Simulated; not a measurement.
**Ta2O5: density, localisation and related maps**

```
Ta O
1.0
     5.56930    0.00000    0.00000
     0.00000    5.56930    0.00000
     0.00000    0.00000    9.69480
Ta O
4 10
Cartesian
  0.0000 0.0000 1.9038
  2.7847 2.7847 6.7512
  0.0000 0.0000 7.7910
  2.7847 2.7847 2.9436
  0.0000 0.0000 0.0000
  2.7847 2.7847 4.8474
  4.1770 1.3923 2.4237
  1.3923 4.1770 7.2711
  1.3923 4.1770 2.4237
  4.1770 1.3923 7.2711
  1.3923 1.3923 7.2711
  4.1770 4.1770 2.4237
  1.3923 1.3923 2.4237
  4.1770 4.1770 7.2711
```

Space group I4/mmm; a point of a scan over the structure, not its minimum; a structure from a database of computed crystals, not necessarily the ambient phase; not relaxed (largest force 1.9 eV/Å); computed pressure about −20 GPa in this cell; PAW files of the earlier set (soft_1).

Theory: DFT LDA, scalar-relativistic, plane waves, PAW.

Core electrons are frozen (PAW), and the valence fields are smoothed inside the atomic spheres.

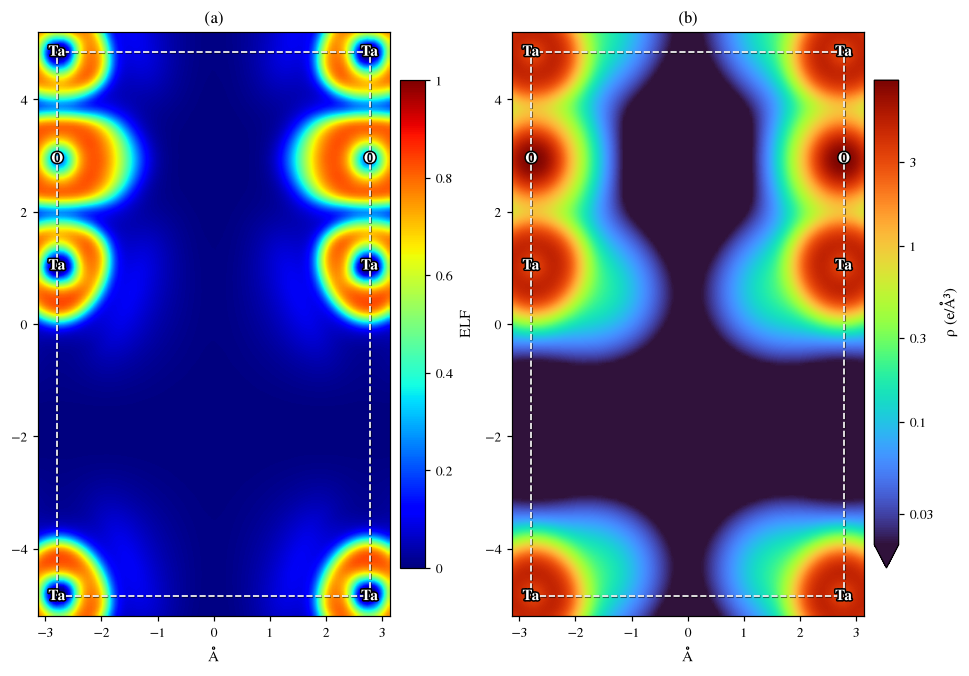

Figure 1. (a) electron localisation function; (b) valence electron density on the (100) plane of the conventional cell.

Question: Describe what can be read from this map.

Answer: The plane passes through Ta and O nuclei. Ta–O (1.90 Å): the density is about 1.1 e/Å³ at the midpoint; the ELF peaks at about 0.80 in the valence shell of O, 0.6 Å from its nucleus, and drops to about 0.25 between the two atoms; no localised pair shows between them. The density dies away to nearly zero in the voids. The features right at Ta lie inside the PAW spheres, where the map follows smoothed inner orbitals and isn't to be read closely.

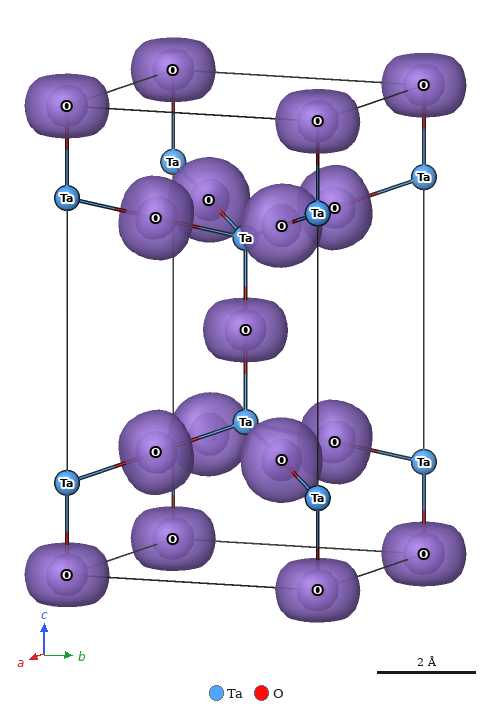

Figure 2. Isosurface of the electron localisation function at 0.75 (purple), seen slightly off an axis. Only the valence region is drawn (cores and ρ < 0.01 e/Å³ removed). Sticks mark near contacts.

Question: Identify the bonds, lone pairs and shells in this picture.

Answer: The ELF exceeds this value in ten regions wrapped around O (the valence shell of each), counted in one cell of 14 atoms. Regions shared between cells count once. Profiles from the grid: Ta–O (2.04 Å): the ELF peaks at about 0.80 in the valence shell of O, 0.6 Å from its nucleus, and drops to about 0.20 between the two atoms (no localised pair shows between them).

Question: Does the calculation make it a metal, or give it a gap?

Answer: It is gapped, with a Kohn–Sham gap of 1.3 eV on the k-point mesh, an upper bound to the gap of this method.

Run time: the LDA single point behind this (7 atoms in its input) took 30 s of wall time on 2 threads of Arm Neoverse N1, with a peak memory of 0.59 GiB. The command was `dft run input.yaml --threads 2 --pin off --max-ram 4096MiB --backend cpu --events-out ev --progress --plain --runs-dir out`. The host was shared, and the program was a development build.
